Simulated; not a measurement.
# ErAg: single-point calculation

System: ErAg (Pm-3m, 2 atoms in the cell).
Method: DFT, PBE, PAW with the program's default frozen-core files, scalar-relativistic, no spin polarisation.

The structure derives from an entry of the Crystallography Open Database. Its volume is 0.85 times that of the source entry. It belongs to a series of runs on one base structure; here: volume scaled by 0.85, no spin polarisation, PAW files.

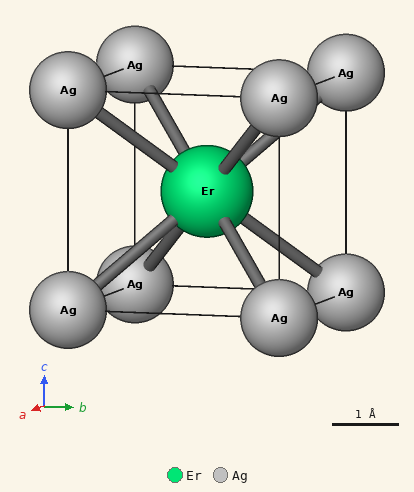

*The input geometry (ball-and-stick view of the cell of the calculation, seen slightly off an axis).*

Near neighbours in the crystal (not all of them lie inside the picture): Er has 8 Ag at 2.93 Å; Ag has 8 Er at 2.93 Å.

Key numbers

| quantity | value |
| --- | --- |
| outcome | converged |
| space group (tolerance 0.01 Å) | Pm-3m (221) |
| electrons treated | 41 |
| free energy | −19676.6175 eV |
| Fermi energy | 18.369 eV |
| pressure | 19.70 GPa |
| largest force (length of the vector) | under 0.001 eV/Å |
| hardware | 1 thread of Arm Neoverse V2, 24 GiB of memory available, shared host |
| wall time | 2.4 s |
| peak memory | 0.32 GiB |

Remarks

The f shell of Er is treated without spin polarisation, U or localised f states, so volume, moduli and energies can differ much from those of the real material. The cell is under a pressure of 19.7 GPa at this level, so it is not at its equilibrium volume.

The input
```yaml
crystal:
  lattice:
    - [3.3855366797, 0.0, 0.0]
    - [0.0, 3.3855366797, 0.0]
    - [0.0, 0.0, 3.3855366797]
  atoms:
    - { symbol: Er, position: [0.5, 0.5, 0.5] }
    - { symbol: Ag, position: [0.0, 0.0, 0.0] }
kpoints:
  mp_grid: { grid: [9, 9, 9] }
scf:
  occupations: { method: fermi_dirac, width: 0.05 }
hamiltonian:
  xc: pbe
  pseudopotentials: { kind: paw }
output:
  forces: true
  stress: true
  eigenvalues: true
  write_density: true
  write_potential: true
  elf: true
  volumetric_format: npy
```

Launched with:
```bash
dft run input.yaml --threads 1 --pin off --max-ram 3072MiB --backend cpu --events-out ev --progress --plain --runs-dir out
```

What the program printed
```
Engine: dft, aarch64-unknown-linux-gnu
Pseudopotentials: kind: paw
Pseudopotential: Er, paw, valence charge 22, recommended cutoff 420 eV (normal), Er.paw
Pseudopotential: Ag, paw, valence charge 19, recommended cutoff 420 eV (normal), Ag.paw
Functional definition: PBE
  parameter kappa = 0.804
  parameter beta = 0.06672455060314922
  exchange = pbe_x(kappa = kappa, mu = beta*pi^2/3)
  correlation = pbe_c(beta = beta)
Crystal: 2 atoms, lattice volume = 38.805 Å³
Basis set: ecut = 420 eV, 751 PW (Γ), exchange–correlation on 48×48×48 points (8 copies of the dense FFT grid, shifted against one another)
Bands: 25, of which v1, the nominal top of the filled ones, is band 21 counted from 1 (20 counted from 0)
Symmetry: 48 space group operations
Space group: Pm-3m (ITA 221), of the structure as read, at distance tolerance 3.4e-5 Å
k-points: 35 of 729
Non-local potential: Er, projectors of the file, l = 0: 3, l = 1: 2, l = 2: 2, l = 3: 3
Non-local potential: Ag, projectors of the file, l = 0: 3, l = 1: 2, l = 2: 2, l = 3: 1
PAW form: soft (Blöchl's): semilocal exchange-correlation on the pseudo side does not see the compensation charge
PAW one-centre angular grid: Er, 590 points (default); XC on 64 Gauss nodes
PAW one-centre angular grid: Ag, 590 points (default); XC on 64 Gauss nodes
Initial density: superposition of atomic densities (neutral atoms: chi_scale 0, normalization atom), corrected by the library's trained network
Initial wavefunctions: pseudopotential atomic-orbital guess
Functional: x = pbe(κ = 0.804, μ = 0.2195149727645171), c = pbe(β = 0.06672455060314922)
SCF iter   1: F=—  HF=-19676.627669 eV  |F-HF|=—  |Δ(HF+E_count)|=         —  Δρ=2.04e-2  dr2=1.46e-1  ethr=1.77e-3  ⟨swp⟩=5.3  Hψ=4074  notcnv=0
preconditioner: auto → Kerker (q_TF=auto, 2.753 Å⁻¹)  [metal: Δε(μ)=0.019 eV  Ē_g=8.615 eV  σ=0.050 eV  W_gap=0.09  n_scr=18 (ndim 8)  ℏωp=33.2 eV  f_vac=0.000  D(μ)=23.46/eV (n_scr^D=738)]
SCF iter   2: F=—  HF=-19676.619749 eV  |F-HF|=—  |Δ(HF+E_count)|=   7.92e-3  Δρ=9.83e-3  dr2=3.55e-2  ethr=3.56e-4  ⟨swp⟩=1.7  Hψ=1219  notcnv=0
SCF iter   3: F=—  HF=-19676.617588 eV  |F-HF|=—  |Δ(HF+E_count)|=   2.16e-3  Δρ=1.20e-3  dr2=2.97e-4  ethr=8.65e-5  ⟨swp⟩=1.6  Hψ=898  notcnv=0
SCF iter   4: F=—  HF=-19676.617652 eV  |F-HF|=—  |Δ(HF+E_count)|=   6.45e-5  Δρ=1.14e-3  dr2=8.71e-5  ethr=7.24e-7  ⟨swp⟩=2.1  Hψ=1609  notcnv=0
SCF iter   5: F=—  HF=-19676.617490 eV  |F-HF|=—  |Δ(HF+E_count)|=   1.62e-4  Δρ=4.10e-4  dr2=3.50e-5  ethr=2.12e-7  ⟨swp⟩=2.0  Hψ=1126  notcnv=0
SCF iter   6: F=—  HF=-19676.617512 eV  |F-HF|=—  |Δ(HF+E_count)|=   2.17e-5  Δρ=1.32e-4  dr2=5.96e-6  ethr=8.53e-8  ⟨swp⟩=2.4  Hψ=1435  notcnv=0
SCF iter   7: F=—  HF=-19676.617516 eV  |F-HF|=—  |Δ(HF+E_count)|=   4.00e-6  Δρ=2.95e-5  dr2=2.70e-7  ethr=1.45e-8  ⟨swp⟩=2.1  Hψ=1488  notcnv=0
SCF iter   8: F=-19676.617517 eV  HF=-19676.617517 eV  |F-HF|=5.49e-8  |Δ(HF+E_count)|=   6.16e-7  Δρ=9.30e-6  dr2=2.14e-8  ethr=2.44e-10  ⟨swp⟩=12.8  Hψ=8501  notcnv=0
SCF 1 converged in 8 iterations: F = -19676.617517 eV  dr2 = 2.14e-8
  Residual-converged pass: ⟨swp⟩=1.1  Hψ=1017  notcnv=0  max |occ|·‖R‖ = 7.0e-9 eV (tolerance 1.0e-8 eV)  dr2=2.14e-8  dr2_onsite=7.33e-8  max |Δocc| = 2.3e-11
  greatest PAW one-centre occupation: 1.001 electrons in one spin orbital (limit 2), on the Ag atom at site 1 (counted from 0), in its partial waves of l = 0
```

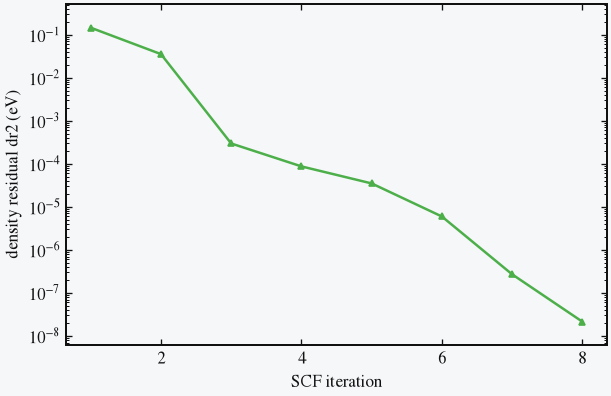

*Convergence of the self-consistent field: density residual dr2 against the SCF iteration.*

The residual falls at every step.

```
SCF converged after 8 iterations
Free energy (F): -19676.617517 eV
Harris-Foulkes:  -19676.617517 eV  (|F-HF|=5.49e-8)
Internal energy: -19676.416965 eV  (E = F + TS)
E sigma→0 (E₀):  -19676.517241 eV
Entropy (-TS):   -0.200551 eV (-100.276 meV/atom)
Fermi energy:    18.368704 eV
--- Per-component energies (eV) ---
  E_band       = -66.931776
  E_kinetic    = 912.012558
  E_local      = -6094.941479  (includes V_loc(G=0)·N_el)
  E_nonlocal   = 761.896819
  E_hartree    = 2688.857583
  E_xc         = -383.006622
  E_vxc        = -467.000194  (∫ρ·V_xc dr)
  E_paw        = -11036.838642  (= ΣΔE_a)
  E_vpaw       = -556.621644  (= ΣTr[D̂ρ^β])
  E_aug_tail   = 0.000313  (compensation charges beyond the density's cutoff)
  E_ewald      = -6524.397495
  E_smearing   = -0.200551  (= −TS)
  E_closure    = -0.000000  (closes the sum)
  Σ components = -19676.617517   (vs F -19676.617517, Δ=0.00e0)
--- Forces (eV/Å), atoms counted from 1 ---
  atom   1  Er     0.00000000    -0.00000000     0.00000000
  atom   2  Ag    -0.00000000    -0.00000000     0.00000000
  max |Σ_I F_I| component: 4.29e-29 eV/Å
--- Stress (GPa, compression-positive) ---
       19.704496       0.000000       0.000000
        0.000000      19.704496       0.000000
        0.000000       0.000000      19.704496
  P = ⅓ Tr σ = 19.7045 GPa (197.045 kbar)
--- Band table (eV; the first three rows and the last of 35) ---
  k-point 0: bands = ["-74.6245", "-38.0778", "-38.0778", "-38.0778", "-29.6059", "-3.8250", "-3.8250", "-3.8250", "11.2579", "12.0489", "12.0489", "13.1939", "13.1939", "13.1939", "18.2035", "18.2035", "18.2035", "18.2149", "18.2149", "18.2149", "18.2651", "20.0234", "20.0234", "25.3820", "25.3820"]
  k-point 1: bands = ["-74.6244", "-38.0793", "-38.0776", "-38.0776", "-29.6022", "-3.9014", "-3.8205", "-3.8205", "11.5076", "12.0864", "12.1574", "13.1765", "13.1765", "13.2034", "18.1919", "18.2064", "18.2134", "18.2134", "18.2265", "18.2265", "18.2719", "19.9531", "20.0128", "24.0195", "24.0195"]
  k-point 2: bands = ["-74.6243", "-38.0831", "-38.0773", "-38.0773", "-29.5929", "-4.0889", "-3.8091", "-3.8091", "12.1772", "12.1842", "12.4736", "13.1346", "13.1346", "13.2278", "18.1328", "18.2153", "18.2380", "18.2380", "18.2601", "18.2601", "18.2897", "19.6241", "19.7678", "22.6871", "22.6871"]
  k-point 34: bands = ["-74.6231", "-38.0875", "-38.0874", "-38.0874", "-29.5229", "-4.2613", "-4.2613", "-4.2606", "12.7481", "12.8185", "12.8185", "13.7070", "13.7070", "16.7481", "17.2034", "17.2034", "17.9877", "18.2112", "18.2112", "18.2127", "18.3149", "18.3368", "18.3368", "22.4600", "25.6503"]
```

File rho_z.tsv
```
# z_ang	rho[e/angstrom^3]
# format = dft-planar-average/11
# lattice	3.385536680	0.000000000	0.000000000
# lattice	0.000000000	3.385536680	0.000000000
# lattice	0.000000000	0.000000000	3.385536680
# sites	2
# site	68	1.692768340	1.692768340	1.692768340
# site	47	0.000000000	0.000000000	0.000000000
0.000000	1.710705e0
0.141064	1.600287e0
0.282128	1.314896e0
0.423192	9.614077e-1
0.564256	6.491504e-1
0.705320	4.478414e-1
0.846384	3.799314e-1
0.987448	4.417345e-1
1.128512	6.412431e-1
1.269576	9.970921e-1
1.410640	1.466139e0
1.551704	1.891102e0
1.692768	2.065501e0
1.833832	1.891102e0
1.974896	1.466139e0
2.115960	9.970921e-1
2.257024	6.412431e-1
2.398088	4.417345e-1
2.539153	3.799314e-1
2.680217	4.478414e-1
2.821281	6.491504e-1
2.962345	9.614077e-1
3.103409	1.314896e0
3.244473	1.600287e0
```

File v_z.tsv
```
# z_ang	v_es[eV]	v_tot[eV]
# format = dft-planar-average/11
# xc	pbe
# density_cutoff_ev	1680
# datasets	Er=:simpson_from_first_knot:soft	Ag=:simpson_from_first_knot:soft
# lattice	3.385536680	0.000000000	0.000000000
# lattice	0.000000000	3.385536680	0.000000000
# lattice	0.000000000	0.000000000	3.385536680
# sites	2
# site	68	1.692768340	1.692768340	1.692768340
# site	47	0.000000000	0.000000000	0.000000000
0.000000	1.026659e1	-2.387289e0
0.141064	1.043047e1	-2.106315e0
0.282128	1.090456e1	-1.277184e0
0.423192	1.160722e1	-8.797125e-2
0.564256	1.236867e1	1.134069e0
0.705320	1.282196e1	1.922258e0
0.846384	1.253856e1	1.769220e0
0.987448	1.140971e1	5.345887e-1
1.128512	9.689837e0	-1.503362e0
1.269576	7.911868e0	-3.702614e0
1.410640	6.463067e0	-5.523066e0
1.551704	5.519818e0	-6.701204e0
1.692768	5.194434e0	-7.106264e0
1.833832	5.519818e0	-6.701204e0
1.974896	6.463067e0	-5.523066e0
2.115960	7.911868e0	-3.702614e0
2.257024	9.689837e0	-1.503362e0
2.398088	1.140971e1	5.345887e-1
2.539153	1.253856e1	1.769220e0
2.680217	1.282196e1	1.922258e0
2.821281	1.236867e1	1.134069e0
2.962345	1.160722e1	-8.797125e-2
3.103409	1.090456e1	-1.277184e0
3.244473	1.043047e1	-2.106315e0
```

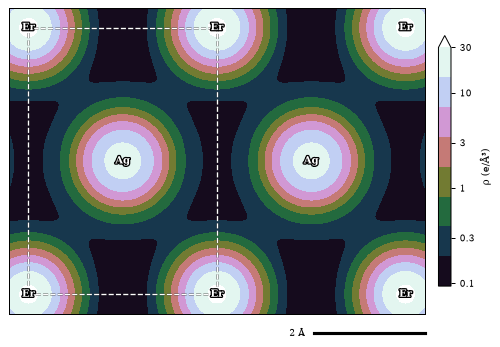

*Valence charge density (pseudo) on the (101) plane of the conventional cell.*

The section cuts through Er and Ag sites. Er–Ag (2.93 Å): the density is about 0.21 e/Å³ at the midpoint. Away from the nuclei the density in this plane falls to 0.09 e/Å³ at its lowest. Core electrons are frozen (PAW), so the fields are smoothed inside the atomic spheres.

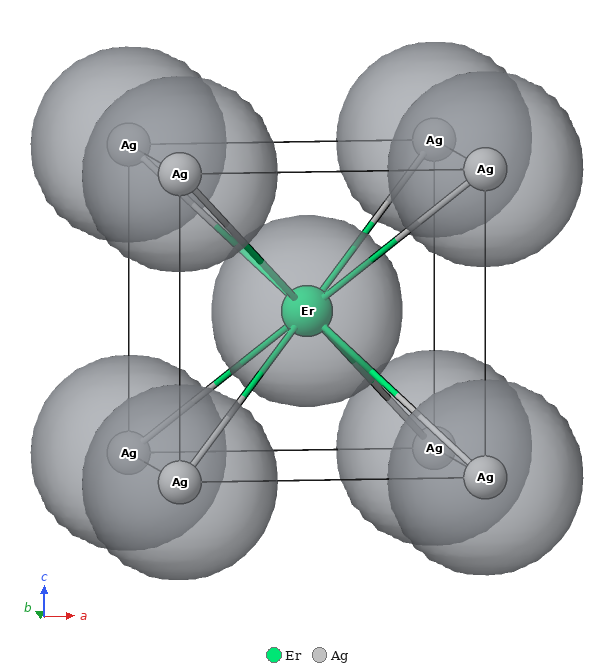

*Isosurface of the valence electron density at 0.5 e/Å³ (grey), seen at an oblique angle. Sticks mark near contacts. The outline is the cell set on symmetry axes.*

At this value the density breaks into separate islands; it holds about 85 % of the electrons treated as valence (semicore included). It is pinched off along the Er–Ag (2.93 Å) contacts. On the grid the lowest density along these lines, outside the cores, is 0.21 e/Å³ (Er–Ag, 2.93 Å).
